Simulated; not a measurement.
# CsCl: a test of stability by relaxation

The task, for CsCl: disturb the structure and relax it again.

Computed with an electronic-structure code (DFT PBE, scalar-relativistic, plane waves, PAW, unless a step's input says otherwise).

2 further runs of the same task are left out: 2 set aside as unsound or not needed.

## 1. Starting point

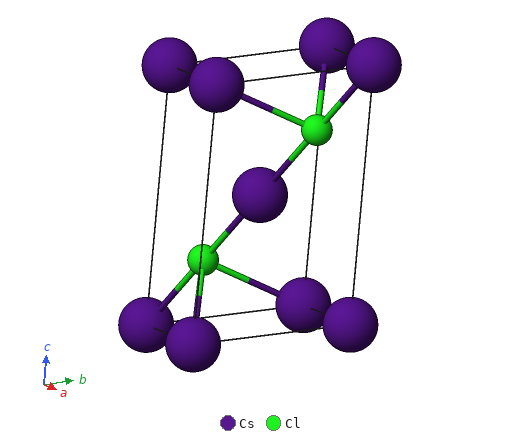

The starting structure, seen slightly off an axis (caesium purple, chlorine green). Atoms on the faces are drawn again on the opposite ones.

Coordinates:

```
CELL_PARAMETERS angstrom
0.00000 -3.53765 -3.53765
-3.53765 0.00000 -3.53765
3.53765 3.53765 -7.07530
ATOMIC_POSITIONS crystal
Cs 0.50000 0.50000 0.50000
Cs 0.00000 0.00000 0.00000
Cl 0.75000 0.75000 0.75000
Cl 0.25000 0.25000 0.25000
```

It is built from the cell relaxed beforehand with the same method (44.27 Å³/atom).

## 2. Zero of the scan

The input, input.yaml:

```yaml
crystal:
  lattice:
    - [0.0, -3.5376513783, -3.5376513783]
    - [-3.5376513783, 0.0, -3.5376513783]
    - [3.5376513783, 3.5376513783, -7.0753027565]
  atoms:
    - { symbol: Cs, position: [0.5, 0.5, 0.5] }
    - { symbol: Cs, position: [0.0, 1.0, 0.0] }
    - { symbol: Cl, position: [0.75, 0.75, 0.75] }
    - { symbol: Cl, position: [0.25, 0.25, 0.25] }
basis:
  ecutwfc: 420
kpoints:
  mp_grid: { grid: [6, 6, 6] }
hamiltonian:
  xc: pbe
scf:
  occupations: { method: gaussian, width: 0.05 }
output:
  forces: true
  stress: true
  eigenvalues: true
  write_density: true
  write_potential: true
  elf: true
  volumetric_format: npy
```

Run with:

```sh
dft run input.yaml --threads 1 --pin off --max-ram 2560MiB --backend cpu --events-out ev --progress --plain --runs-dir out
```

The log of the run:

```text
Warning: RAYON_NUM_THREADS=1 ignored (pool sized by the plan → 1); use --threads N
Engine: dft, aarch64-unknown-linux-gnu
Pseudopotentials: kind: paw
Pseudopotential: Cs, paw, valence charge 9, recommended cutoff 420 eV (normal), Cs.paw
Pseudopotential: Cl, paw, valence charge 7, recommended cutoff 420 eV (normal), Cl.paw
Functional definition: PBE
  parameter kappa = 0.804
  parameter beta = 0.06672455060314922
  exchange = pbe_x(kappa = kappa, mu = beta*pi^2/3)
  correlation = pbe_c(beta = beta)
Crystal: 4 atoms, lattice volume = 177.095 Å³
Basis set: ecut = 420 eV, 3477 PW (Γ), exchange–correlation on 72×72×120 points (8 copies of the dense FFT grid, shifted against one another)
Bands: 20, of which v1, the nominal top of the filled ones, is band 16 counted from 1 (15 counted from 0)
Symmetry: 24 space group operations
Space group: Fm-3m (ITA 225), of the structure as read, at distance tolerance 5.6e-5 Å
k-points: 32 of 216
Non-local potential: Cs, projectors of the file, l = 0: 3, l = 1: 2, l = 2: 2, l = 3: 2
Non-local potential: Cl, projectors of the file, l = 0: 2, l = 1: 2, l = 2: 2
PAW form: soft (Blöchl's): semilocal exchange-correlation on the pseudo side does not see the compensation charge
PAW one-centre angular grid: Cs, 194 points (default); XC on 64 Gauss nodes
PAW one-centre angular grid: Cl, 110 points (default); XC on 64 Gauss nodes
Initial density: superposition of atomic densities (neutral atoms: chi_scale 0, normalization atom), corrected by the library's trained network
Initial wavefunctions: pseudopotential atomic-orbital guess
Functional: x = pbe(κ = 0.804, μ = 0.2195149727645171), c = pbe(β = 0.06672455060314922)
SCF iter   1: F=—  HF=-13508.458594 eV  |F-HF|=—  |Δ(HF+E_count)|=         —  Δρ=2.23e-4  dr2=1.75e-4  ethr=1.77e-3  ⟨swp⟩=8.8  Hψ=3703  notcnv=0
preconditioner: auto → Resta (q_TF=auto, 2.051 Å⁻¹)  ε∞=2.8  [insulator: Δε(μ)=4.836 eV  Ē_g=10.985 eV  σ=0.050 eV  W_gap=1.00  n_scr=28 (ndim 8)  ℏωp=14.8 eV  f_vac=0.114  D(μ)=0.00/eV (n_scr^D=0)  ε∞_Penn≈2.8]
SCF iter   2: F=—  HF=-13508.458482 eV  |F-HF|=—  |Δ(HF+E_count)|=   1.12e-4  Δρ=1.26e-4  dr2=3.85e-5  ethr=5.48e-7  ⟨swp⟩=3.3  Hψ=1763  notcnv=0
SCF iter   3: F=—  HF=-13508.458492 eV  |F-HF|=—  |Δ(HF+E_count)|=   9.84e-6  Δρ=4.29e-5  dr2=4.40e-6  ethr=1.20e-7  ⟨swp⟩=2.1  Hψ=1018  notcnv=0
iter 4 did not close the SCF: its close was put off for the readings that it lacked (scf_convergence_deferred on its scf_iter line)
SCF iter   4: F=-13508.458499 eV  HF=-13508.458499 eV  |F-HF|=2.23e-7  |Δ(HF+E_count)|=   6.83e-6  Δρ=7.31e-6  dr2=7.18e-8  ethr=1.37e-8  ⟨swp⟩=2.0  Hψ=1024  notcnv=0
iter 5 did not close the SCF: its close was put off for the readings that it lacked (scf_convergence_deferred on its scf_iter line)
SCF iter   5: F=-13508.458499 eV  HF=-13508.458499 eV  |F-HF|=5.26e-9  |Δ(HF+E_count)|=   2.42e-7  Δρ=9.51e-7  dr2=1.47e-9  ethr=2.24e-10  ⟨swp⟩=2.0  Hψ=1087  notcnv=0
SCF iter   6: F=-13508.458499 eV  HF=-13508.458499 eV  |F-HF|=1.36e-10  |Δ(HF+E_count)|=   5.89e-9  Δρ=1.48e-7  dr2=4.30e-11  ethr=4.58e-12  ⟨swp⟩=6.0  Hψ=4262  notcnv=0
SCF 1 converged in 6 iterations: F = -13508.458499 eV  dr2 = 4.30e-11
SCF converged after 6 iterations
Free energy (F): -13508.458499 eV
Harris-Foulkes:  -13508.458499 eV  (|F-HF|=1.36e-10)
Internal energy: -13508.458499 eV  (E = F + TS)
E sigma→0 (E₀):  -13508.458499 eV
Fermi energy:    3.373419 eV
--- Per-component energies (eV) ---
  E_band       = -165.356051
  E_kinetic    = 608.000107
  E_local      = -1092.561175  (includes V_loc(G=0)·N_el)
  E_nonlocal   = 117.025600
  E_hartree    = 368.300749
  E_xc         = -564.740195
  E_vxc        = -499.246582  (∫ρ·V_xc dr)
  E_paw        = -11451.994533  (= ΣΔE_a)
  E_vpaw       = -35.175738  (= ΣTr[D̂ρ^β])
  E_aug_tail   = 0.000177  (compensation charges beyond the density's cutoff)
  E_ewald      = -1492.489230
  E_smearing   = -0.000000  (= −TS)
  E_closure    = -0.000000  (closes the sum)
  Σ components = -13508.458499   (vs F -13508.458499, Δ=0.00e0)
--- Forces (eV/Å), atoms counted from 1 ---
  atom   1  Cs    -0.00000000    -0.00000000     0.00000000
  atom   2  Cs     0.00000000     0.00000000    -0.00000000
  atom   3  Cl     0.00000000     0.00000000     0.00000000
  atom   4  Cl    -0.00000000     0.00000000     0.00000000
  max |Σ_I F_I| component: 2.76e-30 eV/Å
--- Stress (GPa, compression-positive) ---
        0.008538      -0.000000       0.000000
       -0.000000       0.008538       0.000000
        0.000000       0.000000       0.008538
  P = ⅓ Tr σ = 0.0085 GPa (0.085 kbar)
--- Band table (eV; the first three rows and the last of 32) ---
  k-point 0: bands = ["-18.0403", "-18.0115", "-10.9534", "-10.9038", "-4.8735", "-4.7774", "-4.7774", "-4.7650", "-4.7650", "-4.7650", "0.3565", "0.6289", "0.6289", "0.9415", "0.9415", "0.9415", "5.7939", "7.8316", "7.9651", "7.9651"]
  k-point 1: bands = ["-18.0384", "-18.0134", "-10.9500", "-10.9071", "-4.8663", "-4.7766", "-4.7766", "-4.7724", "-4.7659", "-4.7659", "0.3891", "0.6485", "0.6485", "0.8932", "0.9190", "0.9190", "5.9394", "7.7602", "7.9216", "8.0380"]
  k-point 2: bands = ["-18.0331", "-18.0187", "-10.9409", "-10.9161", "-4.8465", "-4.7923", "-4.7744", "-4.7744", "-4.7682", "-4.7682", "0.4818", "0.7029", "0.7029", "0.7701", "0.8589", "0.8589", "6.3436", "7.4856", "7.8479", "8.0010"]
  k-point 31: bands = ["-18.0057", "-18.0057", "-10.9294", "-10.9294", "-5.0158", "-5.0158", "-4.9200", "-4.9200", "-4.8083", "-4.8083", "0.5753", "0.5753", "0.7640", "0.7640", "0.8917", "0.8917", "7.6422", "7.6422", "8.2152", "8.2152"]
```

It took 9.1 s on 1 thread of Arm Neoverse V1, shared host; peak memory 0.42 GiB.

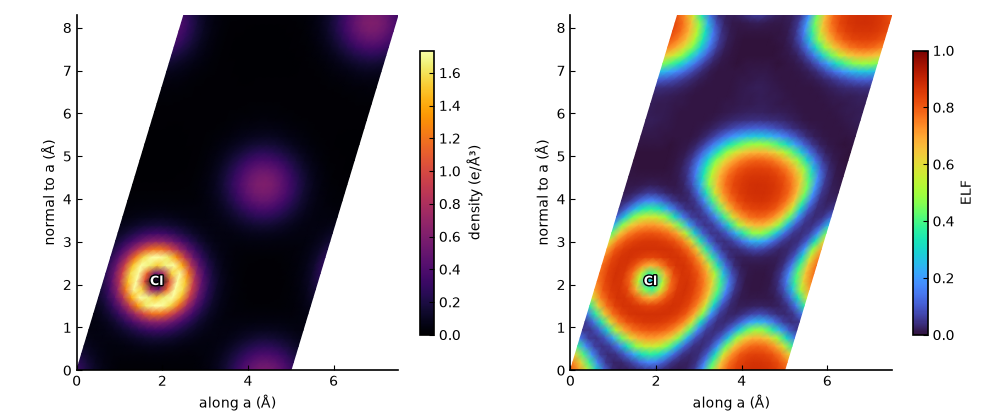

Density (left) and ELF (right) in a lattice plane of the grid's cell (edges 5.00 and 8.67 Å, at 0.250 of the third edge), which holds Cl. Only atoms in the plane are labelled. Both are smooth fields of the valence electrons: close to the nuclei they are not physical.

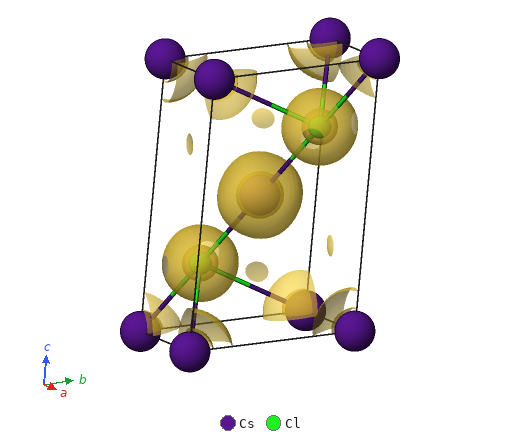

Surface of ELF = 0.81, drawn in one cell.

Outside the cores ELF peaks at 0.87 in the shell around Cl, 0.8 Å from Cl.

The cell is repeated 2 times, 4 atoms in all. The reference gives a free energy of -13508.4585 eV, pressure 0.01 GPa, largest force 0.000 eV/Å and gap on the mesh 4.84 eV.

## 3. Breaking the symmetry

All Cs atoms moved 0.5 Å in one direction. Displacements in the unstrained cell, with the mean shift removed:

```
atom  ux (Å)  uy (Å)  uz (Å)
 Cs1   0.038  -0.017  -0.247
 Cs2   0.038  -0.017  -0.247
 Cl3  -0.038   0.017   0.247
 Cl4  -0.038   0.017   0.247
```

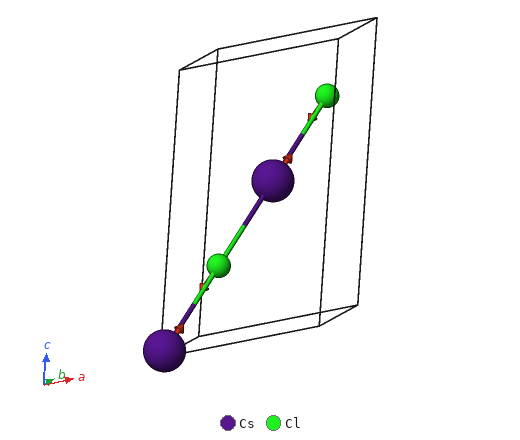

The displacements as arrows, enlarged. Each atom of the cell is drawn once.

## 4. The disturbed cell, one point

The input, input.yaml:

```yaml
crystal:
  lattice:
    - [0.0, -3.5376513783, -3.5376513783]
    - [-3.5376513783, 0.0, -3.5376513783]
    - [3.5376513783, 3.5376513783, -7.0753027565]
  atoms:
    - { symbol: Cs, position: [0.5236497088, 0.508180432, 0.5189281833] }
    - { symbol: Cs, position: [0.0236497088, 1.008180432, 0.0189281833] }
    - { symbol: Cl, position: [0.7263502912, 0.741819568, 0.7310718167] }
    - { symbol: Cl, position: [0.2263502912, 0.241819568, 0.2310718167] }
basis:
  ecutwfc: 420
kpoints:
  mp_grid: { grid: [6, 6, 6] }
hamiltonian:
  xc: pbe
scf:
  occupations: { method: gaussian, width: 0.05 }
output:
  forces: true
  stress: true
  eigenvalues: true
```

Run with:

```sh
dft run input.yaml --threads 1 --pin off --max-ram 2560MiB --backend cpu --events-out ev --progress --plain --runs-dir out
```

The log of the run (excerpt; [...] marks lines left out):

```text
Warning: RAYON_NUM_THREADS=1 ignored (pool sized by the plan → 1); use --threads N
[...]
[... 4 set-up lines as earlier in the session ...]
[...]
Crystal: 4 atoms, lattice volume = 177.095 Å³
Basis set: ecut = 420 eV, 3477 PW (Γ), exchange–correlation on 72×72×120 points (8 copies of the dense FFT grid, shifted against one another)
Bands: 20, of which v1, the nominal top of the filled ones, is band 16 counted from 1 (15 counted from 0)
Symmetry: 2 space group operations
Space group: P1 (ITA 1), of the structure as read, at distance tolerance 5.6e-5 Å
k-points: 112 of 216 (time reversal used)
[...]
SCF iter   6: F=-13508.188529 eV  HF=-13508.188529 eV  |F-HF|=5.30e-9  |Δ(HF+E_count)|=   1.51e-7  Δρ=1.09e-6  dr2=3.55e-9  ethr=2.64e-10  ⟨swp⟩=4.1  Hψ=10570  notcnv=0
[...]
SCF converged after 6 iterations
Free energy (F): -13508.188529 eV
[...]
E sigma→0 (E₀):  -13508.188529 eV
Fermi energy:    3.394962 eV
[...]
--- Forces (eV/Å), atoms counted from 1 ---
  atom   1  Cs    -0.03721019     0.01585150     0.70594315
  atom   2  Cs    -0.03721019     0.01585150     0.70594315
  atom   3  Cl     0.03721073    -0.01585077    -0.70594117
  atom   4  Cl     0.03721073    -0.01585077    -0.70594117
[...]
--- Stress (GPa, compression-positive) ---
       -0.048310       0.004534       0.125459
        0.004534      -0.100086      -0.054738
        0.125459      -0.054738       3.258563
  P = ⅓ Tr σ = 1.0367 GPa (10.367 kbar)
--- Band table (eV; the first three rows and the last of 112) ---
  k-point 0: bands = ["-17.9838", "-17.9524", "-11.0333", "-10.9724", "-4.8207", "-4.7921", "-4.7670", "-4.7309", "-4.7034", "-4.7023", "0.3453", "0.5994", "0.6877", "0.8153", "0.8158", "0.9151", "5.7676", "7.7203", "8.0380", "8.1698"]
[...]
```

Wall time 32 s (1 thread of Arm Neoverse V1, shared host); peak memory 0.59 GiB.

[end of part 1 of 2]
